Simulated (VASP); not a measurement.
# CeSb: which moments are parallel?

CeSb (space group Fm3̄m, No. 225). Collinear spins, PBE+U in VASP. Arrows show the moments; their direction in space is only a way to draw them. Other atoms are drawn small. Thin lines mark a cell that repeats in the calculation.

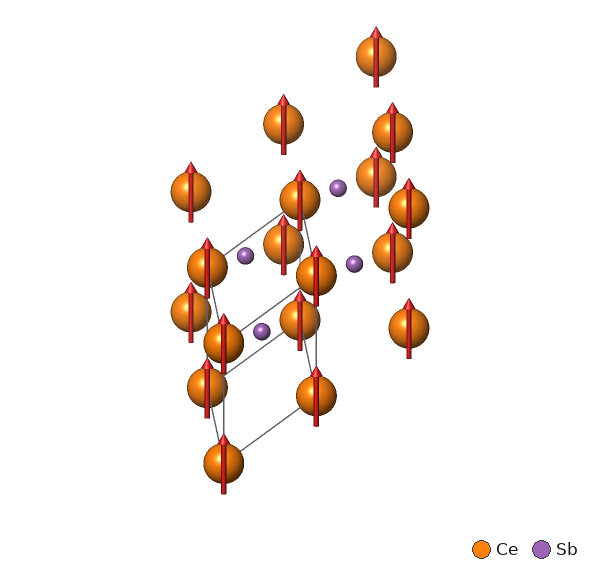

The Ce atoms carry 0.79 μB each, as VASP attributes them to the atoms. The cell that ran holds one such atom, so the moments of all Ce atoms are parallel by construction. One run doesn't tell whether another order has a lower energy.

Measured cost: 83 s on 4 MPI ranks of Intel Xeon Platinum 8488C (Sapphire Rapids), shared host (VASP, SCF, PBE+U, spin-polarised, CeSb, 2 atoms, k-mesh 12×12×12, cutoff 350 eV).
